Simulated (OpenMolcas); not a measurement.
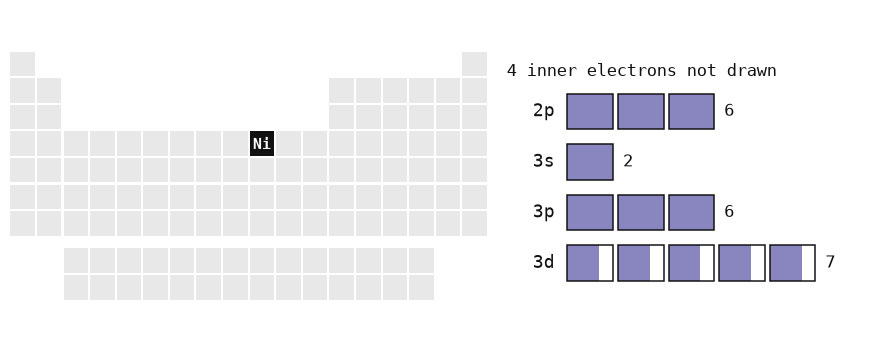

Fig. 1: Left, the place of nickel in the periodic table; right, the outer shells of the leading configuration of the lowest level: a box for each of the 2l + 1 orbitals, shaded by the share of the shell that is filled, with the electron count at the right.

Multiconfigurational calculation, with input and output: Ni³⁺

Ni³⁺, among 6 point charges of −2.2 e at 2.1 Å, octahedron (Oh), whose field is part of the energies. Computed at this level: state-averaged SS-CASPT2, IPEA shift 0.25, imaginary shift 0.1 hartree, closed shells 3s 3p correlated, active space 7 electrons in the shell 3d, basis ANO-RCC-VDZP, DKH2 scalar Hamiltonian, spin-orbit coupling by RASSI with atomic mean-field integrals (OpenMolcas).

**The input**
```
&GATEWAY
Coord
1

Ni 0.0 0.0 0.0
Basis=ANO-RCC-VDZP
Group=XYZ
NoMove
AngMom=0.0 0.0 0.0
AMFI
XField
3 Angstrom 0
2.100000 0.000000 0.000000 -2.200000
0.000000 2.100000 0.000000 -2.200000
0.000000 0.000000 2.100000 -2.200000
&SEWARD
&RASSCF
FileOrb=start.orb
Symmetry=1
Spin=4
nActEl=7 0 0
Inactive=3 6
Ras2=5 0
CIRoot=10 10 1
SDav=10
CIMx=300
Iter=120 100
PrWF=0.3
OrbListing=Nothing
MaxOrb=0
>>> COPY $Project.JobIph JOB001
&RASSCF
FileOrb=start.orb
Symmetry=1
Spin=2
nActEl=7 0 0
Inactive=3 6
Ras2=5 0
CIRoot=40 40 1
SDav=40
CIMx=300
Iter=120 100
PrWF=0.3
OrbListing=Nothing
MaxOrb=0
>>> COPY $Project.JobIph JOB002
&RASSI
NrOfJobIphs=2 10 40
1 2 3 4 5 6 7 8 9 10
1 2 3 4 5 6 7 8 9 10 11 12 13 14 15 16 17 18 19 20 21 22 23 24 25 26 27
28 29 30 31 32 33 34 35 36 37 38 39 40
IphNames
JOB001
JOB002
EJob
SpinOrbit
DIPRint=1.0
SOCoupling=1000.0
Subsets=2
Property=9
'ANGMOM' 1 'ANGMOM' 2 'ANGMOM' 3 'MLTPL  1' 1 'MLTPL  1' 2 'MLTPL  1' 3
'AMFI' 1 'AMFI' 2 'AMFI' 3
SOProperty=3
'ANGMOM' 1 'ANGMOM' 2 'ANGMOM' 3
>>> COPY JOB001 $Project.JobIph
&CASPT2
Multistate=10 1 2 3 4 5 6 7 8 9 10
NoMult
Frozen=2 3
IPEA=0.25
Imaginary=0.1
MaxIter=60
WThr=0.0 0.3 0.05
PrWF=0.5
NoMix
>>> COPY JOB002 $Project.JobIph
&CASPT2
Multistate=40 1 2 3 4 5 6 7 8 9 10 11 12 13 14 15 16 17 18 19 20 21 22
23 24 25 26 27 28 29 30 31 32 33 34 35 36 37 38 39 40
NoMult
Frozen=2 3
IPEA=0.25
Imaginary=0.1
MaxIter=60
WThr=0.0 0.3 0.05
PrWF=0.5
NoMix
```

The file start.orb holds starting orbitals from an earlier step. A driver script formed the levels outside the program, from RASSI's spin-orbit matrix and the CASPT2 energies (for multi-state variants, the effective Hamiltonian), averaged over the components of each term or state. The log and the time are those of the CASPT2 step.

Launched with:
```bash
OMP_NUM_THREADS=1 MOLCAS_MEM=1689 MOLCAS_PROJECT=a pymolcas a.inp > a.log  # once for each step of the input, in one work folder
```

**Output (extracts)**
```
--- CASPT2 ---
Orbital specifications:
      -----------------------

      Symmetry species                           1   2
                                                ag  au
      Frozen orbitals                            2   3
      Inactive orbitals                          1   3
      Active orbitals                            5   0
      Secondary orbitals                         7  13
      Deleted orbitals                           0   0
      Number of basis functions                 15  19
Type of calculation                        SS-CASPT2
      Fock operator                              state-specific
      IPEA shift                                 0.25
      Real shift                                 0.00
      Imaginary shift                            0.10
      The input orbitals will be transformed to quasi-canonical
Reference energy:       -1526.9398686876
      E2 (Non-variational):      -0.3679152330
      Shift correction:          -0.0000814204
      E2 (Variational):          -0.3679966534
      Total energy:           -1527.3078653411
      Residual norm:              0.0000004751
      Reference weight:           0.95246
      Contributions to the CASPT2 correlation energy
      Active & Virtual Only:         -0.1465555755
      One Inactive Excited:          -0.1645537641
      Two Inactive Excited:          -0.0568058934
Reference energy:       -1526.9398686876
      E2 (Non-variational):      -0.3677068999
      Shift correction:          -0.0000811947
      E2 (Variational):          -0.3677880946
      Total energy:           -1527.3076567822
      Residual norm:              0.0000004459
      Reference weight:           0.95253
      Contributions to the CASPT2 correlation energy
      Active & Virtual Only:         -0.1464336990
      One Inactive Excited:          -0.1645089021
      Two Inactive Excited:          -0.0567642988
::    CASPT2 Root  1     Total energy:  -1527.30786534
::    CASPT2 Root  2     Total energy:  -1527.30765678
::    CASPT2 Root  3     Total energy:  -1527.30932249
::    CASPT2 Root  4     Total energy:  -1527.29760310
::    CASPT2 Root  5     Total energy:  -1527.29652769
::    CASPT2 Root  6     Total energy:  -1527.29555413
::    CASPT2 Root  7     Total energy:  -1527.27823122
::    CASPT2 Root  8     Total energy:  -1527.21515997
::    CASPT2 Root  9     Total energy:  -1527.21549178
::    CASPT2 Root 10     Total energy:  -1527.21543024
--- CASPT2 ---
Orbital specifications:
      -----------------------

      Symmetry species                           1   2
                                                ag  au
      Frozen orbitals                            2   3
      Inactive orbitals                          1   3
      Active orbitals                            5   0
      Secondary orbitals                         7  13
      Deleted orbitals                           0   0
      Number of basis functions                 15  19
Type of calculation                        SS-CASPT2
      Fock operator                              state-specific
      IPEA shift                                 0.25
      Real shift                                 0.00
      Imaginary shift                            0.10
      The input orbitals will be transformed to quasi-canonical
Reference energy:       -1526.8413190736
      E2 (Non-variational):      -0.3757006244
      Shift correction:          -0.0000837429
      E2 (Variational):          -0.3757843673
      Total energy:           -1527.2171034409
      Residual norm:              0.0000001584
      Reference weight:           0.95125
      Contributions to the CASPT2 correlation energy
      Active & Virtual Only:         -0.1495228719
      One Inactive Excited:          -0.1678931697
      Two Inactive Excited:          -0.0582845828
Reference energy:       -1526.8413190736
      E2 (Non-variational):      -0.3758235916
      Shift correction:          -0.0000838466
      E2 (Variational):          -0.3759074381
      Total energy:           -1527.2172265117
      Residual norm:              0.0000001492
      Reference weight:           0.95122
      Contributions to the CASPT2 correlation energy
      Active & Virtual Only:         -0.1495351558
      One Inactive Excited:          -0.1680043448
      Two Inactive Excited:          -0.0582840910
::    CASPT2 Root  1     Total energy:  -1527.21710344
::    CASPT2 Root  2     Total energy:  -1527.21722651
::    CASPT2 Root  3     Total energy:  -1527.21467816
::    CASPT2 Root  4     Total energy:  -1527.21465619
::    CASPT2 Root  5     Total energy:  -1527.21465887
::    CASPT2 Root  6     Total energy:  -1527.21384726
::    CASPT2 Root  7     Total energy:  -1527.21416118
::    CASPT2 Root  8     Total energy:  -1527.21384941
::    CASPT2 Root  9     Total energy:  -1527.20992614
::    CASPT2 Root 10     Total energy:  -1527.19529073
::    CASPT2 Root 11     Total energy:  -1527.19520615
::    CASPT2 Root 12     Total energy:  -1527.19530072
::    CASPT2 Root 13     Total energy:  -1527.18028700
::    CASPT2 Root 14     Total energy:  -1527.18029420
::    CASPT2 Root 15     Total energy:  -1527.18025322
::    CASPT2 Root 16     Total energy:  -1527.17950220
::    CASPT2 Root 17     Total energy:  -1527.17942660
::    CASPT2 Root 18     Total energy:  -1527.17945122
::    CASPT2 Root 19     Total energy:  -1527.17536879
::    CASPT2 Root 20     Total energy:  -1527.17574560
::    CASPT2 Root 21     Total energy:  -1527.17033281
::    CASPT2 Root 22     Total energy:  -1527.17042105
::    CASPT2 Root 23     Total energy:  -1527.17041581
::    CASPT2 Root 24     Total energy:  -1527.17544060
::    CASPT2 Root 25     Total energy:  -1527.17581428
::    CASPT2 Root 26     Total energy:  -1527.17129243
::    CASPT2 Root 27     Total energy:  -1527.17124737
::    CASPT2 Root 28     Total energy:  -1527.17113188
::    CASPT2 Root 29     Total energy:  -1527.09834772
::    CASPT2 Root 30     Total energy:  -1527.09840462
```

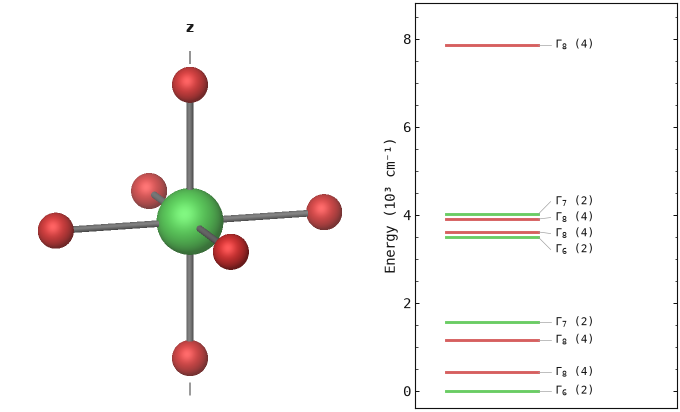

Fig. 2: Ni³⁺ (3d⁷) among 6 point charges of −2.2 e at 2.1 Å, arranged as: octahedron (Oh), with its levels. Labels give the representation in O, Td, D4 or D3 as the site allows (double group for half-integer spin) where it could be assigned and, in brackets, the degeneracy; spin-free states, where drawn, share the zero of the spin-orbit levels. The ground level is Γ₆, a Kramers doublet, 100 % from states of spin multiplicity 4. Its principal g values are 4.80, 4.80 and 4.80, isotropic. The next level lies at 424 cm⁻¹ (Γ₈).

**Key numbers**

- outcome: converged; degenerate states are split by up to 450 cm⁻¹
- energy of the lowest spin-free term: −1527.30828 hartree
- energy of the lowest spin-orbit level: −1527.31323 hartree
- CASPT2 correlation energy: −0.3684 hartree
- largest spread among components of a term: 449.7 cm⁻¹
- lowest reference weight: 0.946
- hardware: 1 thread of Arm Neoverse V1, 24 GiB of memory available, shared host
- wall time: 3.1 s

**Notes**

The components of ⁴T2, which symmetry makes degenerate, are split by 450 cm⁻¹ in CASPT2, and those of 6 more by over 50 cm⁻¹. This is an artefact; the levels of such states rest on averages and are uncertain by about as much. Limits: point charges lack covalency, field too small at true ligand charges; small active space favours high spin, ground spin may be wrong.
